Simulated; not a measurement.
# Thermal expansion of NaI

NaI, cubic, space group Fm3̄m (No. 225), with a = 6.359 Å. Computed with PBE+D3(BJ) phonons in the quasi-harmonic approximation.

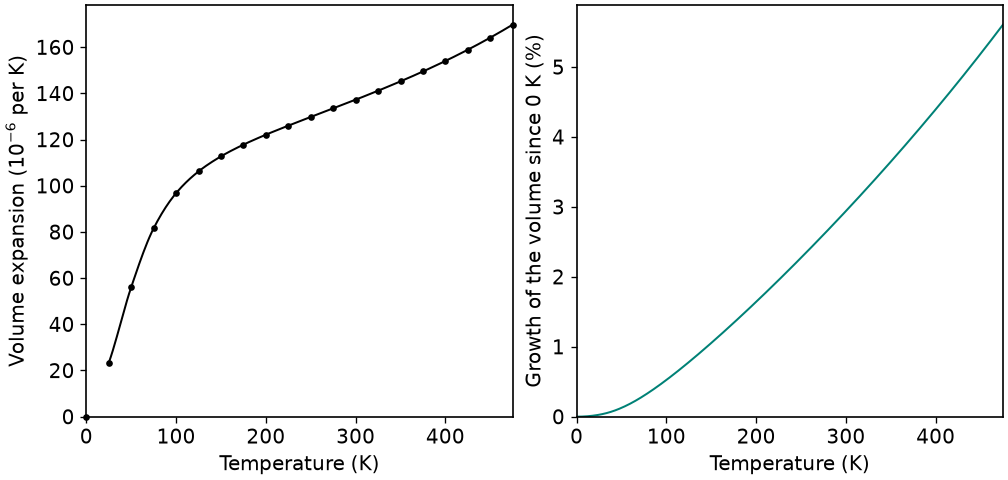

At 300 K the volume grows by 137.3 × 10⁻⁶ per kelvin, which is 45.8 × 10⁻⁶ for a length. From 0 to 475 K the volume grows by 5.61 % in all. The quasi-harmonic approximation behind this lets the phonons depend on the volume and on nothing else, which fails near melting.

Measured cost of this study's runs, whether or not they are used above (unnamed code, PBE+D3(BJ), NaI, 2 atoms, k-mesh 8×8×8), all on 4 threads of Arm Neoverse V1, shared host:

| run | cutoff | q-mesh | wall time |
| --- | --- | --- | --- |
| cell relaxation | 420 eV | – | 5 s |
| DFPT phonons and thermal expansion | 487.2 eV | 4×4×4 | 27 min |
